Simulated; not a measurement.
## C3H4Si: single-point calculation

C3H4Si, computed with RKS r2SCAN-D4/def2-TZVPP.

The geometry comes from this level: PBE0-D4/def2-TZVP.

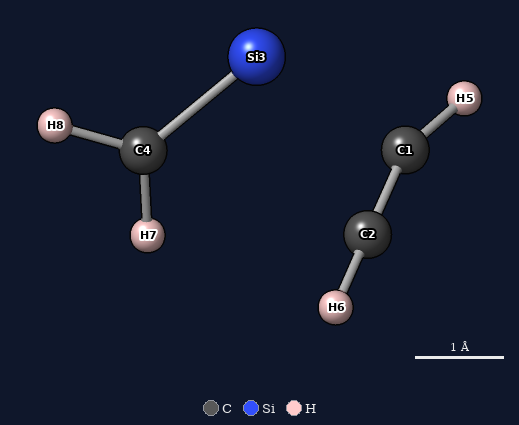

The input geometry (ball-and-stick view, seen at a tilt; atoms are numbered from 1 in the order of the input).

### The input
```yaml
crystal:
  periodic: [false, false, false]
  atoms:
    - {symbol: C, position_ang: [-0.393721, 1.145664, -0.403766]}
    - {symbol: C, position_ang: [0.641028, 0.704705, -0.880855]}
    - {symbol: Si, position_ang: [-0.026289, -0.251258, 1.230579]}
    - {symbol: C, position_ang: [0.215391, -1.727212, 0.334674]}
    - {symbol: H, position_ang: [-1.244708, 1.784270, -0.287344]}
    - {symbol: H, position_ang: [1.556136, 0.333319, -1.281606]}
    - {symbol: H, position_ang: [0.259105, -1.875405, -0.739755]}
    - {symbol: H, position_ang: [0.409188, -2.638200, 0.901566]}
basis:
  gaussian: {orbitals: def2-TZVPP}
hamiltonian: {xc: r2scan, dispersion: d4}
```

Machine: 2 threads of Arm Neoverse V2, 23 GiB of memory available, shared host.

Run as:
```bash
dft run in.yaml --threads 2 --pin off --events-out ev --progress --plain --max-ram 4352MiB
```

### What the program printed
```
Functional definition: r2SCAN
  name "r2SCAN"
  cite "Furness, Kaplan, Ning, Perdew & Sun, J. Phys. Chem. Lett. 11, 8208 (2020) doi:10.1021/acs.jpclett.0c02405"
  cite "Furness, Kaplan, Ning, Perdew & Sun, J. Phys. Chem. Lett. 11, 9248 (2020) doi:10.1021/acs.jpclett.0c03077"
  parent r2scan
  parameter k0 = 0.174
  parameter k1 = 0.065
  parameter a1 = 4.9479
  exchange = r2scan_x(k0 = k0, k1 = k1, a1 = a1)
  correlation = r2scan_c
1064 factors; their error is unknown
mean field evaluation 1: about -11031.4264 eV, gradient 8.0e1 eV
mean field evaluation 2: about -10987.1183 eV, gradient 1.3e2 eV
mean field evaluation 4: about -11045.2556 eV, gradient 3.2e1 eV
mean field evaluation 8: about -11047.8206 eV, gradient 3.3e-1 eV
mean field evaluation 16: about -11047.7938 eV, gradient 2.5e-4 eV
mean field -11047.79375012 eV, -405.9989318532 hartree, gradient 3.1e-5 eV, S^2 0.000000; 0 other end points of the search recorded, 0 dependent functions left out
reference -11047.79376084 eV, -405.9989322471 hartree; 18, 18 occupied and 173, 173 virtual orbitals, 1064 factors
Total energy: -11047.83467558 eV, -406.0004358362 hartree
```

### Summary

- outcome: converged
- total energy: −11047.8347 eV
- mean-field energy: −11047.7938 eV
- dispersion energy: −0.0409 eV
- SCF solution under orbital rotations: stable
- wall time: 4.3 s (CPU time 8.1 s)
- peak memory: 0.21 GiB
